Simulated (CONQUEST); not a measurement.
InRh: density-of-states run

- system: InRh (2 atoms in the cell)
- method: Kohn-Sham DFT of a periodic cell, SOGGA, PseudoDojo NC PBEsol, no spin polarisation (CONQUEST 1.3)

The structure derives from an entry of the Crystallography Open Database. It belongs to a series of runs on one base structure; here: volume scaled by 1.15.

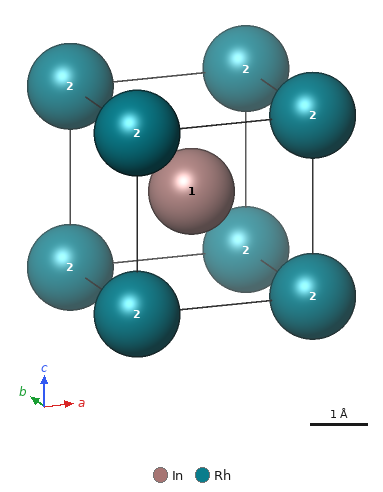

Figure 1. The structure as given in the input (spheres-only view of the cell of the calculation, seen slightly off an axis; atoms are numbered from 1 in the order of the input).

Input file:
```
IO.Title InRh
IO.Coordinates coords.dat
IO.FractionalAtomicCoords F
IO.Iprint 2
IO.Iprint_init 1
General.NumberOfSpecies 2
General.PseudopotentialType hamann
General.FunctionalType -150130
General.DifferentFunctional T
AtomMove.TypeOfRun static
AtomMove.FullStress T
Grid.GridCutoff 100
DM.SolutionMethod diagon
Diag.MPMesh T
Diag.GammaCentred T
Diag.MPMeshX 6
Diag.MPMeshY 6
Diag.MPMeshZ 6
Diag.kT 0.00099223
minE.SCTolerance 1e-6
SC.MaxIters 100
IO.AtomChargeOutput T
IO.writeDOS T
IO.write_proj_DOS T
%block ChemicalSpeciesLabel
1 114.820 In
2 102.910 Rh
%endblock
```

Launched with:
```bash
Conquest, then PostProcessCQ with the Process lines added to Conquest_input
```

What the program printed:
```
Simulation cell dimensions:     6.3276 a0 x     6.3276 a0 x     6.3276 a0

      Atomic coordinates (a0)
         Atom         X         Y         Z  Species
            1    3.1638    3.1638    3.1638        1
            2    0.0000    0.0000    0.0000        2

WARNING: matrix size is a prime number      37

WARNING: prime: set block_size_c = block_size_r = 1

         Monkhorst-Pack mesh:   6 x   6 x   6 gamma-centred
        This calculation includes non-local pseudopotentials,
         with a maximum core radius of      8.31263461

    Job title: InRh
    Job to be run: static calculation

    Ground state search:
      Support functions represented with PAO basis
      1:1 PAO to SF mapping
      Non-spin-polarised electrons
      Solving for the K matrix using diagonalisation
      Using Fermi-Dirac smearing

    Integration grid size:     32 x   32 x   32

    Integration grid spacing:  0.198 a0 x 0.198 a0 x 0.198 a0

    Number of species:  2
    --------------------------------------------------------
    |   #  mass (au)  Charge (e)  SF Rad (a0)  NSF  Label  |
    --------------------------------------------------------
    |   1    114.820      13.000        8.700   18  In     |
    |   2    102.910      17.000        7.909   19  Rh     |
    --------------------------------------------------------
          SCF tolerance:                 0.00000100
          SCF iterations:               100

    LibXC version:  6. 2. 2
    Using the GGA functional Second-order generalized gradient approximation
    Using the GGA functional Perdew, Burke & Ernzerhof

           radial cut-off to be used is taken to be max PAO cut-off radius for this species:    8.312635

           greatest ang. mom. for making density from PAOs:  2

           radial cut-off to be used is taken to be max PAO cut-off radius for this species:    7.659406

           greatest ang. mom. for making density from PAOs:  2
    Minimum blocs/proc is      512. Maximum blocs/proc is      512
    set_atom_dens: In set_atomic_density, electrons :      30.000000000000
 matrix_size & matrix_size_padH =           37          37

    Screened ion int: energy:    -144.784112548989 Ha

    new_SC_potl: Starting.  Tolerance:  0.10000E-05

    PulayMixSC: Starting Pulay mixing, A_up =  0.500 A_dn =  0.500
    PulayMixSC: Spin non-polarised calculation.
          Harris-Foulkes Energy            :      -183.338699853808691 Ha
          GroundState Energy (E-(1/2)TS)   :      -183.338747128263947 Ha
          Free Energy (E-TS)               :      -183.338794402719174 Ha
          DFT Total Energy                 :      -183.310404429315639 Ha
          Total number of electrons        :        29.999999999999179
    PulayMixSC: Pulay iteration     1 residual:              0.28840E-02
          Harris-Foulkes Energy            :      -183.326343037843486 Ha
          GroundState Energy (E-(1/2)TS)   :      -183.326413823516560 Ha
          Free Energy (E-TS)               :      -183.326484609189635 Ha
          DFT Total Energy                 :      -183.314276560213898 Ha
          Total number of electrons        :        30.000025685425236
    PulayMixSC: Pulay iteration     2 residual:              0.12522E-02
          Harris-Foulkes Energy            :      -183.325908416630767 Ha
          GroundState Energy (E-(1/2)TS)   :      -183.325951250470069 Ha
          Free Energy (E-TS)               :      -183.325994084309343 Ha
          DFT Total Energy                 :      -183.315180370447763 Ha
          Total number of electrons        :        30.000034409600733
    PulayMixSC: Pulay iteration     3 residual:              0.15017E-02
          Harris-Foulkes Energy            :      -183.323581219342202 Ha
          GroundState Energy (E-(1/2)TS)   :      -183.323655220274446 Ha
          Free Energy (E-TS)               :      -183.323729221206662 Ha
          DFT Total Energy                 :      -183.323404769988429 Ha
          Total number of electrons        :        30.000040448208026
    PulayMixSC: Pulay iteration     4 residual:              0.30564E-03
          Harris-Foulkes Energy            :      -183.323516398740509 Ha
          GroundState Energy (E-(1/2)TS)   :      -183.323599732757941 Ha
          Free Energy (E-TS)               :      -183.323683066775402 Ha
          DFT Total Energy                 :      -183.323499528762227 Ha
          Total number of electrons        :        30.000045698022383
    PulayMixSC: Pulay iteration     5 residual:              0.64071E-04
          Harris-Foulkes Energy            :      -183.323516867421461 Ha
          GroundState Energy (E-(1/2)TS)   :      -183.323598348763653 Ha
          Free Energy (E-TS)               :      -183.323679830105817 Ha
          DFT Total Energy                 :      -183.323516575053304 Ha
          Total number of electrons        :        30.000046318677512
    PulayMixSC: Pulay iteration     6 residual:              0.10378E-04
          Harris-Foulkes Energy            :      -183.323516869983081 Ha
          GroundState Energy (E-(1/2)TS)   :      -183.323598167743199 Ha
          Free Energy (E-TS)               :      -183.323679465503290 Ha
          DFT Total Energy                 :      -183.323516844415252 Ha
          Total number of electrons        :        30.000047775983784
    PulayMixSC: Pulay iteration     7 residual:              0.29813E-05
          Harris-Foulkes Energy            :      -183.323517127584921 Ha
          GroundState Energy (E-(1/2)TS)   :      -183.323598343497537 Ha
          Free Energy (E-TS)               :      -183.323679559410152 Ha
          DFT Total Energy                 :      -183.323517127568664 Ha
          Total number of electrons        :        30.000047233884981
    PulayMixSC: Pulay iteration     8 residual:              0.18734E-06
    PulayMixSC: Reached SCF tolerance of  0.18734E-06 after      8 iterations
      | Number of electrons      =        30.000047
      |* band energy as 2Tr[K.H] =       -28.251848890902071 Ha
      |  screened ion-ion energy =      -144.784112548988844 Ha
      |  Ha correction           =         1.039481214355906 Ha
      |  XC correction           =       -11.327036982776372 Ha
      | GS Energy as E-(1/2)TS   =      -183.323598343497537 Ha
      | Free Energy as E-TS      =      -183.323679559410152 Ha
      |* Harris-Foulkes energy   =      -183.323517127584921 Ha
      |* DFT total energy        =      -183.323517127568664 Ha
      |  estimated accuracy      =        -0.000000000016257 Ha
    get_E_and_F: Change in energy during last step of electronic optimisation: -0.25760E-06

    BIBLIOGRAPHY: Please consider citing the following references in the conquest.bib file

    CONQUEST:         Bowler2002pt, Miyazaki2004, Nakata2020
    Basis:            Bowler2019
    DM:               Bowler:2006xr
    Pseudopotentials: Hamann2013, Bowler2019
    XC references from LibXC:
      J. P. Perdew, K. Burke, and M. Ernzerhof.,  Phys. Rev. Lett. 77, 3865 (1996)

    Warnings written to file Conquest_warnings; please check
```

File coords.dat:
```
    6.3275888360     0.0000000000     0.0000000000
    0.0000000000     6.3275888360     0.0000000000
    0.0000000000     0.0000000000     6.3275888360
2
  3.1637944180   3.1637944180   3.1637944180 1 T T T
  0.0000000000   0.0000000000   0.0000000000 2 T T T
```

File PostProcessCQ.log:
```
CONQUEST charge density conversion and STM image simulation

D. R. Bowler (UCL) and A. Nakata (NIMS)

  Creating projected density of states (pDOS); also generating DOS

  Calculating density of states (DOS)
    Reading k-points from eigenvalues file, not setting from input file
    Fermi level:     -0.19831 Ha   (=    -5.396 eV)
  Reading bands between   -0.100E+13Ha and    0.100E+13Ha
  Bands     1 to    37 were written out by CONQUEST
  DOS lower limit set by user:     -0.64830 Ha
  DOS upper limit set by user:      0.15170 Ha
  Sigma set by user:     0.003000 Ha
  Dividing DOS into   301 bins of width     0.002747 Ha
 iDOS_low is    8.9999999982001277
  DOS between      -0.660 Ha and Ef integrates to       12.000 electrons
  DOS between      -0.660 Ha and       0.164 Ha integrates to       20.342 electrons

  Calculating projected density of states (DOS)
    Resolving in l
    Producing pDOS for all atoms in cell
  Opening block file: hilbert_make_blk.dat
  Original run on        1 processors
  Results of integrating pDOS between      -0.660 and       0.164 Ha (electrons per atom).
       Atom       Total        l=0        l=1        l=2
          1       2.380      0.654      1.267      0.459
          2       9.620      0.304      0.727      8.588
  Integrated pDOS:      12.000 electrons
```

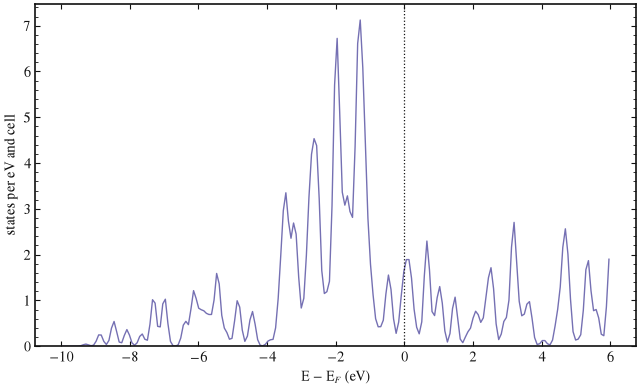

Figure 2. Density of states from the levels on the mesh of the run, whose fine structure reflects that mesh, with energies from the Fermi level of the run. At the top of the window the curve may fall because the computed bands end.

Results in brief:

- outcome: converged
- space group (tolerance 0.01 Å): Pm-3m (221)
- electrons treated: 30
- free energy: −4988.4915 eV
- Fermi energy of the self-consistent step: −5.396 eV
- gap on the k-point mesh: none (metallic)
- hardware: 1 thread of Intel Xeon @ 2.50GHz (Skylake/Cascade Lake), 16 GiB of memory available, shared host
- wall time: 88 s
- peak memory: 0.39 GiB

Further notes kept with the run: read_and_write: Functional in input file differs to pseudopotential but proceeding: -150130 -116133; readDiagInfo: matrix size is a prime number 37; readDiagInfo: prime: set block_size_c = block_size_r = 1. Points of doubt noted for this run: potential of other functional.
